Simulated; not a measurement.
# Ba_K in KF (Fm-3m), charge 0, part 2 of 2

How does the lattice of KF (Fm-3m) respond to Ba_K at charge 0, and which states lie at the filling edge? The model is a cell of 54 host atoms with 1 K taken out and 1 Ba put in.

Plane-wave PAW DFT, PBEsol and HSE06; relaxation and single points of a defect supercell.

So far: Starting point; Relaxing the atoms, PBEsol.

### 3. Relaxing the atoms, HSE06

Level of this step: plane-wave PAW DFT, HSE06; relaxation of all atoms of a supercell; PAW set soft_1.

A change of functional changes the forces, most of all where a carrier localises, so the structure is relaxed again under HSE06.

The sampling is now the zone centre alone.

The input, q0_M1.hrelax/input.yaml:

```yaml
crystal:
  checkpoint: "../q0_M1.relax.run"
  host: checkpoint
basis:
  ecutwfc: 420
  xc_grid: 2
hamiltonian:
  xc: hse06
  pseudopotentials: { kind: paw, paw: { folder: soft_1 } }
kpoints:
  mp_grid: { grid: [1, 1, 1] }
magnetization:
  spin_polarized: true
  initial_magnetization: 1
  spin_locking: { lock_magnetization: hard }
scf:
  occupations: { method: fixed }
  max_iter: 80
output:
  forces: true
  charged_corrections:
    epsilon: 2.02
    static_epsilon: 6.21
    defect_position: [0.666667, 0.666667, 0.333333]
relax:
  f_tol: 0.03
  max_steps: 40
  escape_saddle: false
checkpoint:
  read: "../q0_M1.relax.run"
  write: "../q0_M1.hrelax.run"
  compress: false
  write_wavefunctions: true
  write_every: 100000
```

Run with:

```sh
> dft run input.yaml --threads 4 --pin off --max-ram 14131MiB --backend cpu --events-out ev --progress --plain --runs-dir out
```

Numbers of over 12 decimals in the logs are rounded to 6 here.

Log:

```text
[...]
Warning: checkpoint.read: hamiltonian.xc differs: saved pbesol, current hse06; the SCF iterates under this deck's functional from the saved state
crystal.checkpoint: the structure is that of <dir>, a `relax` run, at its step 4: its result, under pbesol at a charge of 0 e; 54 atoms read, 0 with a starting moment; this deck's functional is hse06; crystal.structure_sha256 for this input is
exact exchange: scf.exx.singularity resolves to wigner_seitz, which cuts the screened interaction at the faces of the exchange supercell's Wigner-Seitz cell, so that each pair interacts once, at the shortest of its separations (the periodic images that this [...]
[...]
davidson cushion auto → on  (no smearing: the cushion is to keep the highest requested band from converging to the state above it; pin scf.eigensolver.cushion to override)
Crystal: 54 atoms, lattice volume = 1009.949 Å³
Basis set: ecut = 420 eV, 19795 PW (Γ), exchange–correlation on 160×160×160 points (8 copies of the dense FFT grid, shifted against one another)
Bands: 271, of which v1, the nominal top of the filled ones, is band 217 counted from 1 (216 counted from 0)
Symmetry: 1 space group operations
[...]
k-points: 1
[...]
Starting moments: Σ|m| = 1 μB on 54 of 54 sites; this step starts from the density that it was given
[...]
SCF iter   8: F=-67828.576372 eV  HF=-67828.576372 eV  |F-HF|=2.74e-8  |Δ(HF+E_count)|=   2.20e-7  Δρ=1.20e-6 (↑1.20e-6 ↓1.12e-6)  dr2=3.64e-8  dr2_m=2.33e-9  M=1.000 μB ∫|m|=1.008 μB  ethr=4.27e-11  ⟨swp⟩=6.0  Hψ=1885  notcnv=0
SCF 1 converged in 8 iterations: F = -67828.576372 eV  dr2 = 3.64e-8
[...]
Exchange kernel: α = 0.2500, screened, ω = 0.2079 Å⁻¹, Wigner–Seitz truncation, v(0) = 920.7640 eV·Å³, q-mesh 1×1×1, nearest image of the exchange supercell L = 11.26 Å, pair-density grid 45×45×45, without the augmentation charges, whose exchange is taken in [...]
Frozen-core exchange: fock
[...]
SCF iter   1: F=—  HF=-67851.271023 eV  |F-HF|=—  |Δ(HF+E_count)|=         —  Δρ=3.73e-3 (↑3.71e-3 ↓3.73e-3)  dr2=6.71e-1  dr2_m=7.08e-6  M=1.000 μB ∫|m|=1.012 μB  β_m=0.30  ethr=7.64e-5  ⟨swp⟩=6.0  Hψ=2992  notcnv=0
eigensolver tolerance schedule calibrated: the retry pair's looser diagonalisation under-reported the residual by θ = 0.49 (0.16/decade); [...]
SCF iter   2: F=—  HF=-67851.179682 eV  |F-HF|=—  |Δ(HF+E_count)|=   9.13e-2  Δρ=1.98e-3 (↑1.97e-3 ↓1.98e-3)  dr2=1.64e-1  dr2_m=1.64e-6  M=1.000 μB ∫|m|=1.011 μB  β_m=0.41  ethr=6.03e-5  ⟨swp⟩=3.0  Hψ=1401  notcnv=0
[...]
SCF iter   7: F=-67851.134425 eV  HF=-67851.134430 eV  |F-HF|=5.31e-6  |Δ(HF+E_count)|=   5.18e-5  Δρ=1.45e-5 (↑1.45e-5 ↓1.28e-5)  dr2=7.08e-6  dr2_m=1.10e-8  M=1.000 μB ∫|m|=1.010 μB  ethr=2.34e-8  ⟨swp⟩=5.0  Hψ=1663  notcnv=0
SCF 2 stopped early in 7 iterations: F = -67851.134425 eV  dr2 = 7.08e-6
  Residual-converged pass: ⟨swp⟩=3.0  Hψ=1497  notcnv=0  max |occ|·‖R‖ = 5.5e-6 eV (tolerance 6.7e-6 eV)  dr2=7.07e-6  dr2_m=1.15e-8  dr2_onsite=2.50e-7  max |Δocc| = 0.0e0
hybrid outer 1: dexx = +1.045e-1 eV, tail = 1.59e-4 eV
SCF iter   1: F=—  HF=-67851.135552 eV  |F-HF|=—  |Δ(HF+E_count)|=         —  Δρ=1.91e-5 (↑1.91e-5 ↓1.88e-5)  dr2=5.15e-6  dr2_m=2.27e-9  M=1.000 μB ∫|m|=1.010 μB  β_m=0.30  ethr=1.83e-7  ⟨swp⟩=3.0  Hψ=1372  notcnv=0
[...]
SCF iter   5: F=-67851.135553 eV  HF=-67851.135553 eV  |F-HF|=3.79e-8  |Δ(HF+E_count)|=   5.58e-8  Δρ=1.32e-6 (↑1.32e-6 ↓1.25e-6)  dr2=4.32e-8  dr2_m=1.47e-11  M=1.000 μB ∫|m|=1.010 μB  ethr=4.83e-11  ⟨swp⟩=4.0  Hψ=1244  notcnv=0
SCF 3 converged in 5 iterations: F = -67851.135553 eV  dr2 = 4.32e-8
[...]
hybrid outer 2: dexx = +2.007e-6 eV, tail = 1.35e-7 eV, Δε = 8.29e-4 eV (about 2.55e-5 eV left of the loop's levels), ΔF = 7.32e-4 eV/Å (tail 2.18e-4)
WARN: the filled states extend beyond the cell (their overlap across the Brillouin zone is 0.032, against 0 in a metal and nearly 1 for localised states). With one k-point a hybrid's gap, moments and forces can then be wrong. [...]
this state was not tested for a lower state beside it, because the functional holds exact exchange (a hybrid, or Hartree-Fock), whose exchange loop this test does not read (fock_operator); [...]
relax step   1: F+E_penalty+E_count = -67851.13555390 eV  Δ(F+E_penalty+E_count) = +0.000e0 eV  max|allowed force component| = 5.851e-2 eV/Å  Δτ_max = 0.0000 Å  (20 SCF iters, accepted)
[...]
relax step   2: F+E_penalty+E_count = -67851.13445559 eV  Δ(F+E_penalty+E_count) = +1.098e-3 eV  max|allowed force component| = 7.537e-2 eV/Å  Δτ_max = 0.0253 Å  (13 SCF iters, rejected (line search))
[...]
relax step   3: F+E_penalty+E_count = -67851.13756444 eV  Δ(F+E_penalty+E_count) = -2.011e-3 eV  max|allowed force component| = 4.313e-3 eV/Å  Δτ_max = 0.0106 Å  (11 SCF iters, accepted)
hybrid SCF converged: 3 outer / 11 inner (+0 warm-up), last move |dexx| = 2.39e-9 eV, tail = 3.14e-8 eV
Magnetization: 1.0000 μB (217.0000 up, 216.0000 down)
Absolute magnetization: 1.0136 μB (∫|ρ↑−ρ↓|, with the PAW one-centre terms)
[...]
Per-site moments (μB) at R_I (Å): [(0.00374555, 1.090392), (0.00304369, 1.076097), (0.00387405, 1.095383), [... 51 left out ...]
Free energy (F): -67851.137564 eV
[...]
Internal energy: -67851.137564 eV  (E = F + TS)
E sigma→0 (E₀):  -67851.137564 eV
Fermi energy:    8.210434 (↑ 8.210434, ↓ 0.251106) eV
[...]
--- Forces (eV/Å), atoms counted from 1 ---
  atom   1  K     -0.00006074    -0.00146075     0.00263819
  atom   2  F      0.00222687    -0.00111737     0.00007983
  [... 10 atoms left out ...]
  atom  13  K      0.00071788     0.00037861    -0.00057989
  [... 14 atoms left out ...]
  atom  28  F     -0.00041974    -0.00110888     0.00162153
  [... 3 atoms left out ...]
  atom  32  F     -0.00084462     0.00121921     0.00001075
  [... 1 atom left out ...]
  atom  34  F     -0.00043812    -0.00082604     0.00054572
  [... 2 atoms left out ...]
  atom  37  K      0.00150729    -0.00065726    -0.00022012
  [... 1 atom left out ...]
  atom  39  K      0.00054312     0.00037848     0.00030840
  [... 4 atoms left out ...]
  atom  44  F     -0.00009270    -0.00146649     0.00054276
  [... 1 atom left out ...]
  atom  46  F      0.00017852    -0.00338359    -0.00041492
  [... 3 atoms left out ...]
  atom  50  F     -0.00090017    -0.00003263    -0.00231626
  atom  51  Ba     0.00267577     0.00395445    -0.00102502
  [... 3 atoms left out ...]
  max |Σ_I F_I| component: 2.32e-4 eV/Å
--- Band table (eV) ---
[...]
guard bands above this table: 25 of the run's 271 bands. The solve was not asked for them (output.publish_guard_bands: true or output.eigenvalues: true publishes all)
--- Relaxed structure (3 steps of the walk, 2 accepted, 0 SCFs on fresh bases) ---
  F+E_penalty+E_count = -67851.13756444 eV   max|allowed force component| = 4.313e-3 eV/Å
  atoms:
    - { symbol: K, position: [0.000795, 0.000718, -0.000556] }
    - { symbol: F, position: [0.166819, 0.166602, 0.165724] }
    [... 10 atoms left out ...]
    - { symbol: K, position: [0.006849, 0.666669, -0.006639] }
    [... 14 atoms left out ...]
    - { symbol: F, position: [0.505553, 0.505505, 0.494655] }
    [... 3 atoms left out ...]
    - { symbol: F, position: [0.505496, 0.827925, 0.172284] }
    [... 1 atom left out ...]
    - { symbol: F, position: [0.505586, 0.827771, 0.494617] }
    [... 2 atoms left out ...]
    - { symbol: K, position: [0.666780, 0.006778, -0.006658] }
    [... 1 atom left out ...]
    - { symbol: K, position: [0.666750, 0.006703, 0.333482] }
    [... 4 atoms left out ...]
    - { symbol: F, position: [0.827917, 0.505439, 0.172365] }
    [... 1 atom left out ...]
    - { symbol: F, position: [0.827906, 0.505507, 0.494578] }
    [... 3 atoms left out ...]
    - { symbol: F, position: [0.827873, 0.827890, 0.172308] }
    - { symbol: Ba, position: [0.666691, 0.666701, 0.333359] }
    [... 3 atoms left out ...]
```

Elapsed: 11 min, on 4 threads of Arm Neoverse V1, shared host; peak memory 2.9 GiB; 43 min of CPU time.

The steps of the relaxation:

```
step  energy less that of the first step (eV)  largest force component (eV/Å)
   1                                   0.0000                          0.0585
   2                                   0.0011                          0.0754
   3                                  -0.0020                          0.0043
```

Relaxation step 2 was tried and not accepted.

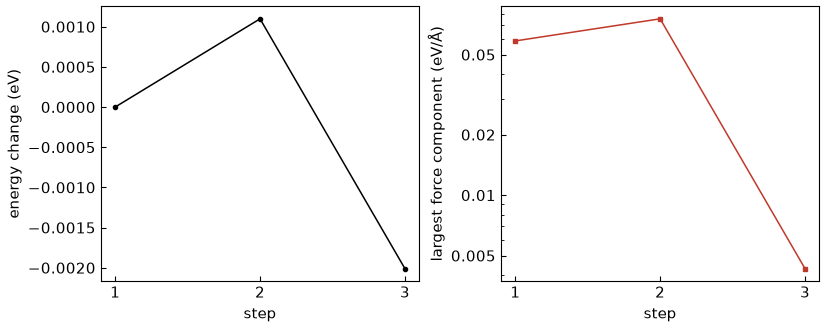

Energy and largest force along the relaxation.

The atoms that moved most (Å):

| atom | dx | dy | dz | length |
| --- | --- | --- | --- | --- |
| F44 | -0.010 | -0.003 | 0.002 | 0.011 |
| F34 | 0.010 | 0.002 | 0.000 | 0.010 |
| F46 | 0.003 | 0.009 | -0.001 | 0.009 |
| F50 | -0.002 | 0.000 | 0.008 | 0.008 |
| F28 | 0.001 | 0.000 | -0.008 | 0.008 |
| F32 | -0.003 | -0.007 | -0.001 | 0.008 |
| F10 | 0.001 | 0.002 | -0.005 | 0.006 |
| F52 | -0.003 | -0.005 | -0.002 | 0.006 |

The largest force component ends at 0.0043 eV/Å, within the tolerance of 0.03 eV/Å. The energy fell by 0.00 eV.

Neighbours of Ba51 at the end:

```csv
atom,distance (Å)
F44,2.566
F32,2.566
F34,2.567
F28,2.567
F50,2.567
F46,2.568
K49,3.829
K37,3.830
K45,3.830
K13,3.830
K33,3.830
K39,3.830
K15,3.830
K9,3.830
K21,3.830
K53,3.831
```

### 4. Single point

The energy is taken again at one point at (¼, ¼, ¼), on the same structure. This run also reports how far each state near the gap is spread, and the spin density at the nuclei.

The sampling is now one point at (¼, ¼, ¼).

The input, q0_M1.hybq/input.yaml:

```yaml
crystal:
  checkpoint: "../q0_M1.hrelax.run"
  host: checkpoint
basis:
  ecutwfc: 420
  xc_grid: 2
hamiltonian:
  xc: hse06
  pseudopotentials: { kind: paw, paw: { folder: soft_1 } }
kpoints:
  mp_grid: { grid: [1, 1, 1], shift: [0.25, 0.25, 0.25] }
magnetization:
  spin_polarized: true
  initial_magnetization: 1
  spin_locking: { lock_magnetization: hard }
scf:
  occupations: { method: fixed }
  max_iter: 80
output:
  forces: true
  charged_corrections:
    epsilon: 2.02
    static_epsilon: 6.21
    defect_position: [0.666667, 0.666667, 0.333333]
  eigenvalues: true
  eigenstates: { localisation: true }
  populations: true
  efg: {}
  write_density: true
  write_potential: true
  volumetric_format: npy
checkpoint:
  read: "../q0_M1.hrelax.run"
  write: "../q0_M1.hybq.run"
  compress: false
  write_wavefunctions: false
  write_every: 100000
```

Log:

```text
[...]
Warning: kpoints.mp_grid.shift: disabling space-group detection — at a shift other than 0 and half a step a hybrid functional's run that is held to the crystal's symmetry can end above its lowest state, and by default nothing tells of it, so the full k-mesh [...]
[...]
Ba: output.efg is read without spin–orbit coupling, which moves field gradients at and beside such atoms by some per cent and up to a factor of two; PAW files take it under magnetization.noncollinear and magnetization.spin_orbit
[...]
Crystal: 54 atoms, lattice volume = 1009.949 Å³
Basis set: ecut = 420 eV, 19795 PW (Γ), exchange–correlation on 160×160×160 points (8 copies of the dense FFT grid, shifted against one another)
Bands: 271, of which v1, the nominal top of the filled ones, is band 217 counted from 1 (216 counted from 0)
Symmetry: 1 space group operations
k-points: 1
[...]
atom  49  K  V_zz =    -0.495584   η = 0.4738   by run symmetry: not_imposed
[...]
atom  50  F  V_zz =    -0.090667   η = 0.1938   by run symmetry: not_imposed
[...]
atom  51  Ba V_zz =    -0.145094   η = 0.2599   by run symmetry: not_imposed
[...]
--- Band table (eV) ---
[...]
--- Löwdin populations: 54 sites ---
  site symbol       q [e]    m [muB]
     0      K      8.1534     0.0281
     1      F      7.8067     0.0039
  [... 25 atoms left out ...]
    27      F      7.8025     0.0046
  [... 3 atoms left out ...]
    31      F      7.8025     0.0046
    32      K      8.1680     0.0329
    33      F      7.8025     0.0046
  [... 9 atoms left out ...]
    43      F      7.8025     0.0046
    44      K      8.1680     0.0329
    45      F      7.8025     0.0046
  [... 2 atoms left out ...]
    48      K      8.1680     0.0330
    49      F      7.8025     0.0046
    50     Ba      8.1133     0.0600
  [... 3 atoms left out ...]
  spilling = 0.004502 (of n_electrons = 433.000000)
[key lines of the parts left out:]
Magnetization: 1.0000 μB (217.0000 up, 216.0000 down)
Free energy (F): -67850.943736 eV
Fermi energy:    8.413290 (↑ 8.413290, ↓ 0.228126) eV
```

It took 11 min on 4 threads; peak memory 4.7 GiB; 42 min of CPU time.

Under HSE06 at one point at (¼, ¼, ¼) the largest force component on this structure is 0.01 eV/Å.

From eigenstates.tsv, first k-point; energies on the run's zero. The participation number counts the atoms that a state is spread over, of 54; bands count from 0.

```csv
spin,band,energy (eV),occupation,participation,largest share on,share
down,210,0.197,1.00,12.3,F52,0.15
down,211,0.197,1.00,12.3,F26,0.15
down,212,0.201,1.00,16.0,F30,0.09
down,213,0.203,1.00,12.3,F54,0.11
down,214,0.228,1.00,16.2,F16,0.08
down,215,0.228,1.00,16.2,F30,0.08
down,216,8.641,0.00,53.4,F28,0.02
down,217,9.889,0.00,12.8,Ba51,0.24
down,218,9.950,0.00,6.6,Ba51,0.35
down,219,9.950,0.00,6.6,Ba51,0.35
down,220,10.071,0.00,29.4,Ba51,0.13
up,211,0.192,1.00,12.5,F26,0.15
up,212,0.194,1.00,16.1,F30,0.09
up,213,0.198,1.00,12.4,F54,0.11
up,214,0.223,1.00,16.3,F16,0.08
up,215,0.223,1.00,16.3,F30,0.08
up,216,8.413,1.00,53.2,F28,0.02
up,217,9.833,0.00,16.6,Ba51,0.21
up,218,9.908,0.00,6.6,Ba51,0.35
up,219,9.908,0.00,6.6,Ba51,0.35
up,220,10.014,0.00,21.9,Ba51,0.16
up,221,10.593,0.00,48.8,Ba51,0.04
```

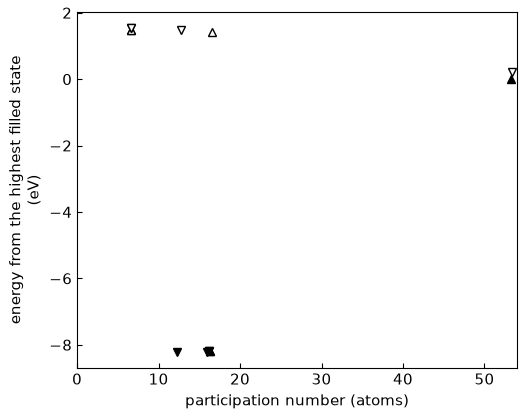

States next to the filling edge at the first k-point: energy against spread. Filled marks are occupied, open marks empty; triangles up and down are the spins.

Under HSE06 at one point at (¼, ¼, ¼), the highest filled state is spin up, spread over 53 of 54 atoms, and the lowest empty one, 0.23 eV above it, is spin down, spread over 53 of 54 atoms.

Löwdin populations of the atoms near the centre, and their excess over far atoms of the same element, which can also hold differences between inequivalent host sites (the log counts sites from 0):

```
atom  distance from the centre (Å)  electrons  excess
Ba51                          0.00      8.113       -
 F44                          2.57      7.803  -0.004
 F32                          2.57      7.803  -0.004
 F28                          2.57      7.803  -0.004
 F34                          2.57      7.803  -0.004
 F50                          2.57      7.803  -0.004
 F46                          2.57      7.803  -0.004
 K49                          3.83      8.168   0.013
```

The largest moments in the atoms' spheres: Ba51 0.00, K9 0.00, K37 0.00, K35 0.00, K13 0.00, K21 0.00 μB.

Isotropic hyperfine couplings from the contact spin densities (Fermi contact term with core polarisation, no dipolar part), the largest:

```
atom  isotope  distance from the centre (Å)  contact spin density (e/Å³)  A (MHz)
Ba51    137Ba                          0.00                         5.00    370.7
 F32      19F                          2.57                        0.397    247.6
 F44      19F                          2.57                        0.397    247.6
 F50      19F                          2.57                        0.397    247.5
 F28      19F                          2.57                        0.397    247.5
 F34      19F                          2.57                        0.397    247.5
 F46      19F                          2.57                        0.397    247.4
 F54      19F                          4.58                        0.327    203.8
 F20      19F                          4.58                        0.327    203.8
 F16      19F                          4.58                        0.327    203.8
```

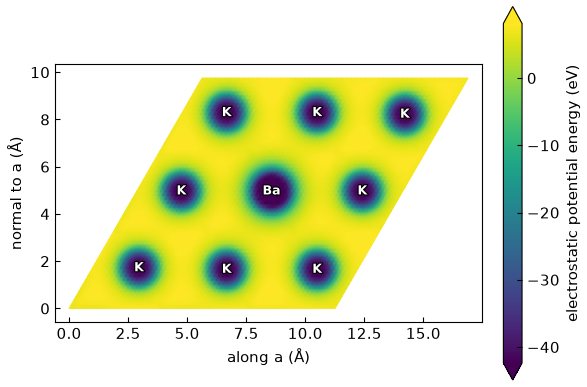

Electrostatic potential energy in the ac plane at fractional y = 0.667, through the centre, with atoms of K and Ba within 0.45 Å of it. With pseudopotentials it is smooth inside the atoms' cores, unlike the true potential.

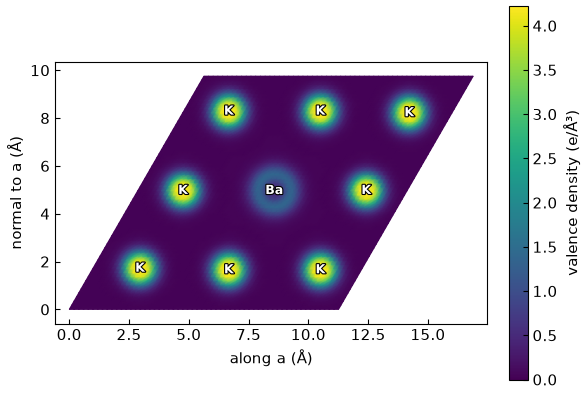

Valence density in the ac plane at fractional y = 0.667, through the centre, with atoms of K and Ba within 0.45 Å of it. It is the smooth field of the valence electrons, not physical close to the nuclei.

From the caveats of place-levels on the HSE06 run of this state at one point at (¼, ¼, ¼), each cut to its opening words:

- charge 0 (1 μB): its alignment with the host at atomic sites is doubtful: the cell is too small to show whether the defect's potential has decayed: take a larger one
- charge 0 (1 μB): flagged: gap may close across zone
- charge 0 (1 μB): flagged: stability check not made

### 5. Outcome

* charge: 0
* total moment: 1.00 μB, locked in the input
* energy gained in the first finished relaxation of this state as set up: 0.64 eV, from the randomly displaced start
* largest displacement from the ideal sites (HSE06): 0.09 Å, counted against the far atoms
* neighbours of Ba51 (HSE06): F 2.57, F 2.57, F 2.57, F 2.57, F 2.57, F 2.57 Å
* move of Ba51 off its site: 0.00 Å
* highest filled state at the first k-point: spin up, spread over 53 of 54 atoms
* lowest empty state at the first k-point: 0.23 eV above it, spin down, spread over 53 of 54 atoms
* largest moment in an atom's sphere: 0.00 μB on Ba51, 0.0 Å from the centre; 7 or more others come within a tenth of that

**Reading.** At charge 0 the cell relaxes by 0.64 eV from its start (a figure that depends in part on that start) in its first finished relaxation; after the last one (HSE06) atoms stand up to 0.09 Å from the ideal sites; at the first k-point the highest filled state is spread over 53 of 54 atoms and the lowest empty one lies 0.23 eV above it. place-levels (HSE06) holds charge 0 at 1 μB, and puts (+1/0) at 8.04 eV above the valence top, with a gap of 8.29 eV. The energy fell by 0.641 eV from the randomly displaced start; against the sites as typed, F34 ends farthest off, by 0.10 Å. Under HSE06, first to last step the energy falls by 0.002 eV; the largest move, 0.011 Å, is that of F44 and 1 other atom alike. Under HSE06 the spin or a carrier reads as spread out; as far as it is, those hyperfine couplings shrink as the cell grows and aren't those of a centre alone. What this leaves open: one k-point off the zone centre stands for the whole zone; spin–orbit coupling, which can matter with heavy atoms, is left out.

[Logs are printed without paths, hosts, clocks, repeated set-up lines and the standing remarks that a program may print on its own settings, such as how far it seeks lower states.]

[Hosts, paths, dates, database ids (printed as entryN), source tags and the programs' standing remarks are cut or masked in the printed files.]

[A defect's name tells the site on which it was built; relaxed atoms can leave that site.]

[For some hosts the program warned that the k-mesh of the response run may be too coarse for force constants and the static dielectric constant; such warnings are not shown here.]
